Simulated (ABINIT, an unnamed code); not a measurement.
## HgO (P3_221): G0W0 on several meshes in ABINIT

Wanted: mesh dependence and cost of G0W0 for HgO (P3_221).

Method: PBEsol and many-body steps on it, plane waves, in ABINIT 10.8.3.

## (1) Starting point

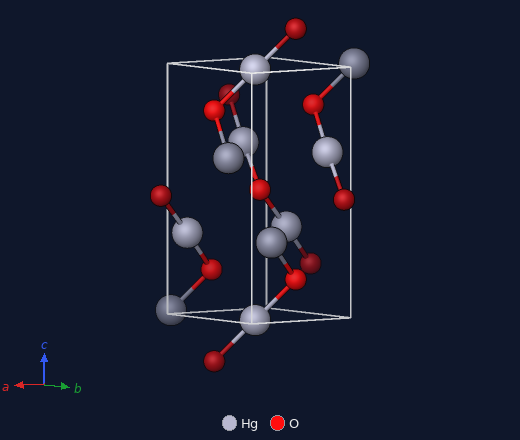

The starting structure, seen from a free direction (mercury light grey, oxygen red). Some periodic images of atoms are drawn too.

The cell and positions are those that the Materials Project relaxed with its own functionals (PBE, PBE+U or r2SCAN), kept fixed. Spin-orbit coupling is left out unless a step names it.

## (2) Empty states on the mesh, 3×3×2 mesh, 398 bands

This step: ABINIT 10.8.3; DFT, PBEsol, plane waves, norm-conserving pseudopotentials.

The sums over transitions need many empty states on a uniform mesh; this step solves for them.

run.abi reads:

```
acell 3*1.0 Angstrom
rprim 
  3.747305833896 0.000000000026 0.000000000000
  -1.873652916970 3.245262047891 0.000000000000
  0.000000000000 0.000000000000 8.899035000000
ntypat 2
znucl 80 8
natom 6
typat 1 1 1 2 2 2
xred 
  0.765327000000 0.765327000000 -0.000000000000
  0.234673000000 0.000000000000 0.666666666667
  0.000000000000 0.234673000000 0.333333333333
  0.444925000000 0.444925000000 0.500000000000
  0.555075000000 0.000000000000 0.166666666667
  0.000000000000 0.555075000000 0.833333333333
pp_dirpath "pseudos"
pseudos "Hg.upf, O.upf"
ecut 36
ngkpt 3 3 2
nshiftk 1
shiftk 0 0 0
kptopt 1
chksymbreak 0
iscf -2
irdden 1
istwfk *1
nband 398
nbdbuf 36
tolwfr 1e-09
nstep 60
prtvol 0
indata_prefix "in"
outdata_prefix "out"
tmpdata_prefix "tmp"
```

On the command line:

```
$ OMP_NUM_THREADS=1 mpirun -n 6 abinit run.abi > log
```

Numbers of over 12 decimals in the logs are rounded to 6 here.

Log:

```text
.Version 10.8.3 of ABINIT. v10.8.2 released Aug 2026.

 Symmetries : space group P3_2 2 1 (#154); Bravais hP (primitive hexag.)
[... echo of the input left out ...]
== DATASET  1 ==================================================================
-   mpi_nproc: 6, omp_nthreads: 1 (-1 if OMP is not activated)

--- !DatasetInfo
iteration_state: {dtset: 1, }
dimensions: {natom: 6, nkpt: 6, mband: 398, nsppol: 1, nspinor: 1, nspden: 1, mpw: 7581, }
cutoff_energies: {ecut:  36.0, pawecutdg:  -1.0, }
[...]
4.42570    4.43723    4.44461    4.44461    4.45514    4.45514    4.48572    4.48576
   4.48722    4.48832    4.51289    4.51317    4.52581    4.52885    4.52983    4.53283
   4.53801    4.53851    4.56760    4.57571    4.58204    4.58852
 prteigrs : prtvol=0 or 1, do not print more k-points.

== END DATASET(S) ==============================================================
================================================================================

 -outvars: echo values of variables after computation  --------
            nband         398
             nkpt           6
          spgroup         154
 [... the other variables as echoed above ...]

 Calculation completed.
```

Wall time 5.4 min (6 MPI ranks of AMD EPYC 7R43, shared host); peak memory 0.83 GiB.

This step gave:

- gap: 1.315 eV
- k of the valence top: 0, 0, 0.5
- k of the conduction bottom: 0, 0, 0
- least direct gap: 1.321 eV
- k points computed: 6
- lowest point of the top converged band, above the valence top: 112.1841 eV

On this mesh the gap is 1.315 eV.

The density comes from a self-consistent run that is not shown.

## (3) Screening, 3×3×2 mesh, 170 bands, screening to 141.5 eV

The RPA dielectric matrix is built and inverted for each q.

This step: RPA screening on PBEsol, plane waves, norm-conserving pseudopotentials.

run.abi: that of step 2 with these lines changed.

```diff
@@ -24,10 +24,11 @@
 chksymbreak 0
-iscf -2
-irdden 1
 istwfk *1
-nband 398
-nbdbuf 36
-tolwfr 1e-09
-nstep 60
-prtvol 0
+occopt 1
+irdwfk 1
+optdriver 3
+nband 170
+ecuteps 5.2
+inclvkb 2
+awtr 1
+symchi 1
 indata_prefix "in"
```

On the command line:

```
$ OMP_NUM_THREADS=1 mpirun -n 8 abinit run.abi > log
```

Log:

```text
.Version 10.8.3 of ABINIT. v10.8.2 released Aug 2026.

 Symmetries : space group P3_2 2 1 (#154); Bravais hP (primitive hexag.)
[... echo of the input left out ...]
== DATASET  1 ==================================================================
-   mpi_nproc: 8, omp_nthreads: 1 (-1 if OMP is not activated)

--- !DatasetInfo
iteration_state: {dtset: 1, }
dimensions: {natom: 6, nkpt: 6, mband: 170, nsppol: 1, nspinor: 1, nspden: 1, mpw: 7581, }
cutoff_energies: {ecut:  36.0, pawecutdg:  -1.0, }
electrons: {nelect:   7.80000000E+01, charge:   0.00000000E+00, occopt:   1.00000000E+00, tsmear:   1.00000000E-02, }

 SCREENING: Calculation of the susceptibility and dielectric matrices

 Based on a program developped by R.W. Godby, V. Olevano, G. Onida, and L. Reining.
 Incorporated in ABINIT by V. Olevano, G.-M. Rignanese, and M. Torrent.
.Using double precision arithmetic ; gwpc =  8

[... cell and pseudopotentials left out ...]
--------------------------------------------------------------------------------

 ==== K-mesh for the wavefunctions ====
 Number of points in the irreducible wedge :     6
[... list of points left out ...]
 Together with  6 symmetry operations and time-reversal symmetry
 yields    18 points in the full Brillouin Zone.

 ==== Q-mesh for the screening function ====
 Number of points in the irreducible wedge :     6
[... list of points left out ...]
 Together with  6 symmetry operations and time-reversal symmetry
 yields    18 points in the full Brillouin Zone.

 setmesh: FFT mesh size selected  =    25x   25x   72
          total number of points  =        45000

 vcoul_init : cutoff-mode = AUXILIARY_FUNCTION
 q-points for optical limit:   1
     1)      0.000010    0.000020    0.000030

- screening: taking advantage of time-reversal symmetry
- Maximum band index for partially occupied states nbvw = 39
- Remaining bands to be divided among processors   nbcw = 131
- Number of bands treated by each node ~16

 Number of electrons calculated from density =   78.0000; Expected =   78.0000
 average of density, n =  0.106804
 r_s =    1.3075
 omega_plasma =   31.5245 [eV]

 calculating chi0 at frequencies [eV] :
  1    0.000000E+00    0.000000E+00
  2    0.000000E+00    3.152453E+01

--------------------------------------------------------------------------------
  q-point number  1        q = ( 0.000000, 0.000000, 0.000000) [r.l.u.]
--------------------------------------------------------------------------------
[... chi0 elements left out ...]
 For q-point:  0.000010 0.000020 0.000030
  dielectric constant =   5.2130
  dielectric constant without local fields =   6.2951

  Average fulfillment of the sum rule on Im[epsilon] for q-point    1 :     65.98  [%]
[... wings left out ...]
  q-point number  2        q = ( 0.333333, 0.000000, 0.000000) [r.l.u.]
--------------------------------------------------------------------------------
[... chi0 elements left out ...]
  Average fulfillment of the sum rule on Im[epsilon] for q-point    2 :     67.03  [%]

 [... 4 further q-points ...]
```

The job ended after 85 s (8 MPI ranks; peak memory 3.1 GiB).

Numbers from this step:

- ε∞ with local fields, on this mesh, along the program's q direction: 5.213
- the same without local fields: 6.295
- plasma frequency: 31.52 eV
- plane waves in the screening matrix: 425

Local fields lower ε∞ by 17 %. On a Γ-centred mesh this coarse the value itself is usually too large, while a short band sum pulls it down.

## (4) 3×3×2

The self-energy is evaluated for the states that the input lists, and the levels follow from it, in one-shot runs by the linearised quasiparticle equation.

This step: G0W0 on PBEsol, plane waves, norm-conserving pseudopotentials.

run.abi: that of step 3 with these lines changed.

```diff
@@ -27,8 +27,17 @@
 irdwfk 1
-optdriver 3
+optdriver 4
 nband 170
+gwcalctyp 0
+ecutsigx 36
+symsigma 1
+nkptgw 2
+kptgw 
+  0.0000000000 0.0000000000 0.5000000000
+  0.0000000000 0.0000000000 0.0000000000
+bdgw 
+  38 41
+  38 42
 ecuteps 5.2
-inclvkb 2
-awtr 1
-symchi 1
+irdscr 1
+ppmodel 1
 indata_prefix "in"
```

Log:

```text
.Version 10.8.3 of ABINIT. v10.8.2 released Aug 2026.

 Symmetries : space group P3_2 2 1 (#154); Bravais hP (primitive hexag.)
[... echo of the input left out ...]
== DATASET  1 ==================================================================
-   mpi_nproc: 8, omp_nthreads: 1 (-1 if OMP is not activated)

--- !DatasetInfo
iteration_state: {dtset: 1, }
dimensions: {natom: 6, nkpt: 6, mband: 170, nsppol: 1, nspinor: 1, nspden: 1, mpw: 7581, }
cutoff_energies: {ecut:  36.0, pawecutdg:  -1.0, }
electrons: {nelect:   7.80000000E+01, charge:   0.00000000E+00, occopt:   1.00000000E+00, tsmear:   1.00000000E-02, }

 SIGMA: Calculation of the GW corrections

 Based on a program developped by R.W. Godby, V. Olevano, G. Onida, and L. Reining.
 Incorporated in ABINIT by V. Olevano, G.-M. Rignanese, and M. Torrent.
.Using double precision arithmetic ; gwpc =  8

[... cell and pseudopotentials left out ...]
--------------------------------------------------------------------------------

 ==== K-mesh for the wavefunctions ====
 Number of points in the irreducible wedge :     6
[... list of points left out ...]
 Together with  6 symmetry operations and time-reversal symmetry
 yields    18 points in the full Brillouin Zone.

 ==== Q-mesh for screening function ====
 Number of points in the irreducible wedge :     6
[... list of points left out ...]
 Together with  6 symmetry operations and time-reversal symmetry
 yields    18 points in the full Brillouin Zone.

 vcoul_init : cutoff-mode = AUXILIARY_FUNCTION
 q-points for optical limit:   1
     1)      0.000010    0.000020    0.000030
 setmesh: FFT mesh size selected  =    36x   36x   96
          total number of points  =       124416

 Number of electrons calculated from density =   78.0000; Expected =   78.0000
 average of density, n =  0.106804
 r_s =    1.3075
 omega_plasma =   31.5245 [eV]

 === KS Band Gaps ===
  >>>> For spin  1
   Minimum direct gap =   1.3208 [eV], located at k-point      :   0.0000  0.0000  0.0000
   Fundamental gap    =   1.3155 [eV], Top of valence bands at :   0.0000  0.0000  0.5000
                                       Bottom of conduction at :   0.0000  0.0000  0.0000
 SIGMA fundamental parameters:
 PLASMON POLE MODEL  1
 number of plane-waves for SigmaX                 7581
 number of plane-waves for SigmaC and W            425
 number of plane-waves for wavefunctions          7581
 number of bands                                   170
 number of independent spin polarizations            1
 number of spinorial components                      1
 number of k-points in IBZ                           6
 number of q-points in IBZ                           6
 number of symmetry operations                       6
 number of k-points in BZ                           18
 number of q-points in BZ                           18
 number of frequencies for dSigma/dE                 9
 frequency step for dSigma/dE [eV]                0.25
 number of omega for Sigma on real axis              0
 max omega for Sigma on real axis  [eV]           0.00
 zcut for avoiding poles [eV]                     0.10

 EPSILON^-1 parameters (SCR file):
 dimension of the eps^-1 matrix on file            425
 dimension of the eps^-1 matrix used               425
 number of plane-waves for wavefunctions          7581
 number of bands                                   170
 number of q-points in IBZ                           6
 number of frequencies                               2
 number of real frequencies                          1
 number of imag frequencies                          1

 matrix elements of self-energy operator (all in [eV])

 Perturbative Calculation

--- !SelfEnergy_ee
iteration_state: {dtset: 1, }
kpoint     : [   0.000,    0.000,    0.500, ]
spin       : 1
KS_gap     :    1.973
QP_gap     :    3.108
Delta_QP_KS:    1.135
data: !SigmaeeData |
     Band     E0 <VxcDFT>   SigX SigC(E0)      Z dSigC/dE  Sig(E)    E-E0       E
       38   4.492 -20.062 -24.867   4.977   0.769  -0.300 -19.930   0.132   4.624
       39   4.492 -20.062 -24.867   4.977   0.769  -0.300 -19.930   0.132   4.624
       40   6.464 -19.221 -16.081  -1.562   0.803  -0.245 -17.954   1.268   7.732
       41   6.464 -19.221 -16.081  -1.562   0.803  -0.245 -17.954   1.268   7.732

--- !SelfEnergy_ee
iteration_state: {dtset: 1, }
kpoint     : [   0.000,    0.000,    0.000, ]
spin       : 1
KS_gap     :    1.321
QP_gap     :    2.365
Delta_QP_KS:    1.044
data: !SigmaeeData |
     Band     E0 <VxcDFT>   SigX SigC(E0)      Z dSigC/dE  Sig(E)    E-E0       E
       38   4.486 -20.395 -25.203   5.008   0.769  -0.300 -20.241   0.154   4.641
       39   4.486 -20.395 -25.203   5.008   0.769  -0.300 -20.241   0.154   4.641
       40   5.807 -20.268 -18.069  -0.698   0.798  -0.253 -19.069   1.199   7.006
       41   7.910 -16.671 -12.563  -2.607   0.812  -0.231 -15.452   1.219   9.129
       42   7.910 -16.671 -12.563  -2.607   0.812  -0.231 -15.452   1.219   9.129

== END DATASET(S) ==============================================================
================================================================================

 -outvars: echo values of variables after computation  --------
           etotal      0.0000000000E+00
            nband         170
             nkpt           6
          spgroup         154
 [... the other variables as echoed above ...]

 Calculation completed.
```

Elapsed: 17 s, on 8 MPI ranks; peak memory 2.1 GiB.

Numbers from this step:

* G0W0 gap on the points computed: 2.365 eV
* starting gap on the mesh: 1.315 eV
* k of the valence top: 0, 0, 0
* k of the conduction bottom: 0, 0, 0
* Z at the valence top: 0.769
* Z at the conduction bottom: 0.798
* least direct G0W0 gap on the computed points: 2.365 eV

The gap on the mesh goes from 1.32 eV to 2.37 eV, a correction of +1.05 eV.

## (5) Empty states on the mesh, 3×3×1 mesh, 186 bands

This step: DFT, PBEsol, plane waves, norm-conserving pseudopotentials.

run.abi: that of step 4 with these lines changed.

```diff
@@ -19,3 +19,3 @@
 ecut 36
-ngkpt 3 3 2
+ngkpt 3 3 1
 nshiftk 1
@@ -24,20 +24,10 @@
 chksymbreak 0
+iscf -2
+irdden 1
 istwfk *1
-occopt 1
-irdwfk 1
-optdriver 4
-nband 170
-gwcalctyp 0
-ecutsigx 36
-symsigma 1
-nkptgw 2
-kptgw 
-  0.0000000000 0.0000000000 0.5000000000
-  0.0000000000 0.0000000000 0.0000000000
-bdgw 
-  38 41
-  38 42
-ecuteps 5.2
-irdscr 1
-ppmodel 1
+nband 186
+nbdbuf 16
+tolwfr 1e-09
+nstep 60
+prtvol 0
 indata_prefix "in"
```

On the command line:

```
$ OMP_NUM_THREADS=2 mpirun -n 3 abinit run.abi > log
```

Log:

```text
.Version 10.8.3 of ABINIT. v10.8.2 released Aug 2026.

 Symmetries : space group P3_2 2 1 (#154); Bravais hP (primitive hexag.)
[... echo of the input left out ...]
== DATASET  1 ==================================================================
-   mpi_nproc: 3, omp_nthreads: 2 (-1 if OMP is not activated)

--- !DatasetInfo
iteration_state: {dtset: 1, }
dimensions: {natom: 6, nkpt: 3, mband: 186, nsppol: 1, nspinor: 1, nspden: 1, mpw: 7581, }
cutoff_energies: {ecut:  36.0, pawecutdg:  -1.0, }
[...]
2.33361    2.35101    2.35102    2.35755    2.35755    2.37945    2.41924    2.42549
   2.42613    2.42613    2.44425    2.44425    2.45209    2.48931    2.48933    2.52976
   2.53044    2.56841
 prteigrs : prtvol=0 or 1, do not print more k-points.

== END DATASET(S) ==============================================================
================================================================================

 -outvars: echo values of variables after computation  --------
            nband         186
             nkpt           3
          spgroup         154
 [... the other variables as echoed above ...]

 Calculation completed.
```

The job ended after 64 s (3 MPI ranks; peak memory 0.38 GiB).

Numbers from this step:

```yaml
gap: 1.321 eV
k_of_the_valence_top: 0, 0, 0
k_of_the_conduction_bottom: 0, 0, 0
least_direct_gap: 1.321 eV
k_points_computed: 3
lowest_point_of_the_top_converged_band_above_the_valence_top: 59.4879 eV
```

On this mesh the gap is 1.321 eV.

## (6) Screening, 3×3×1 mesh, 170 bands, screening to 141.5 eV

This step: RPA screening on PBEsol, plane waves, norm-conserving pseudopotentials.

run.abi: that of step 5 with these lines changed.

```diff
@@ -24,10 +24,11 @@
 chksymbreak 0
-iscf -2
-irdden 1
 istwfk *1
-nband 186
-nbdbuf 16
-tolwfr 1e-09
-nstep 60
-prtvol 0
+occopt 1
+irdwfk 1
+optdriver 3
+nband 170
+ecuteps 5.2
+inclvkb 2
+awtr 1
+symchi 1
 indata_prefix "in"
```

On the command line:

```
$ OMP_NUM_THREADS=1 mpirun -n 8 abinit run.abi > log
```

Log:

```text
.Version 10.8.3 of ABINIT. v10.8.2 released Aug 2026.

 Symmetries : space group P3_2 2 1 (#154); Bravais hP (primitive hexag.)
[... echo of the input left out ...]
== DATASET  1 ==================================================================
-   mpi_nproc: 8, omp_nthreads: 1 (-1 if OMP is not activated)

--- !DatasetInfo
iteration_state: {dtset: 1, }
dimensions: {natom: 6, nkpt: 3, mband: 170, nsppol: 1, nspinor: 1, nspden: 1, mpw: 7581, }
cutoff_energies: {ecut:  36.0, pawecutdg:  -1.0, }
electrons: {nelect:   7.80000000E+01, charge:   0.00000000E+00, occopt:   1.00000000E+00, tsmear:   1.00000000E-02, }

 SCREENING: Calculation of the susceptibility and dielectric matrices

 Based on a program developped by R.W. Godby, V. Olevano, G. Onida, and L. Reining.
 Incorporated in ABINIT by V. Olevano, G.-M. Rignanese, and M. Torrent.
.Using double precision arithmetic ; gwpc =  8

[... cell and pseudopotentials left out ...]
--------------------------------------------------------------------------------

 ==== K-mesh for the wavefunctions ====
 Number of points in the irreducible wedge :     3
[... list of points left out ...]
 Together with  6 symmetry operations and time-reversal symmetry
 yields     9 points in the full Brillouin Zone.

 ==== Q-mesh for the screening function ====
 Number of points in the irreducible wedge :     3
[... list of points left out ...]
 Together with  6 symmetry operations and time-reversal symmetry
 yields     9 points in the full Brillouin Zone.

 setmesh: FFT mesh size selected  =    25x   25x   72
          total number of points  =        45000

 vcoul_init : cutoff-mode = AUXILIARY_FUNCTION
 q-points for optical limit:   1
     1)      0.000010    0.000020    0.000030

- screening: taking advantage of time-reversal symmetry
- Maximum band index for partially occupied states nbvw = 39
- Remaining bands to be divided among processors   nbcw = 131
- Number of bands treated by each node ~16

 Number of electrons calculated from density =   78.0000; Expected =   78.0000
 average of density, n =  0.106804
 r_s =    1.3075
 omega_plasma =   31.5245 [eV]

 calculating chi0 at frequencies [eV] :
  1    0.000000E+00    0.000000E+00
  2    0.000000E+00    3.152453E+01

--------------------------------------------------------------------------------
  q-point number  1        q = ( 0.000000, 0.000000, 0.000000) [r.l.u.]
--------------------------------------------------------------------------------
[... chi0 elements left out ...]
 For q-point:  0.000010 0.000020 0.000030
  dielectric constant =   5.0907
  dielectric constant without local fields =   6.1812

  Average fulfillment of the sum rule on Im[epsilon] for q-point    1 :     66.00  [%]
[... wings left out ...]
  q-point number  2        q = ( 0.333333, 0.000000, 0.000000) [r.l.u.]
--------------------------------------------------------------------------------
[... chi0 elements left out ...]
  Average fulfillment of the sum rule on Im[epsilon] for q-point    2 :     67.05  [%]

 [... 1 further q-points ...]
```

Elapsed: 32 s, on 8 MPI ranks; peak memory 2.1 GiB.

This step gave:

```yaml
eps_infinity_with_local_fields_on_this_mesh_along_the_program_s_q_direction: 5.091
the_same_without_local_fields: 6.181
plasma_frequency: 31.52 eV
plane_waves_in_the_screening_matrix: 425
```

(Part 1 of 2 ends here.)

[Paths, hosts, dates, memory and timing lines, banners, echoed tables and standing remarks are left out of the program output.]

[Logs are printed without paths, hosts, clocks, repeated set-up lines and the standing remarks that a program may print on its own settings, such as how far it seeks lower states.]

[Runs of the session that timed out or met a known fault of the program may be left out.]

[Hosts, paths, dates, database ids (printed as entryN), source tags and the programs' standing remarks are cut or masked in the printed files.]

[G0W0 gaps are taken among the corrected bands and points alone; a level outside them can change the order at an edge.]

[Where the unnamed code stands beside ABINIT at settings called matched, ABINIT's density can come from a denser mesh and the files from another edition; pairs whose starting gaps differed by over 0.03 eV were left out, so agreement reads better than it is.]
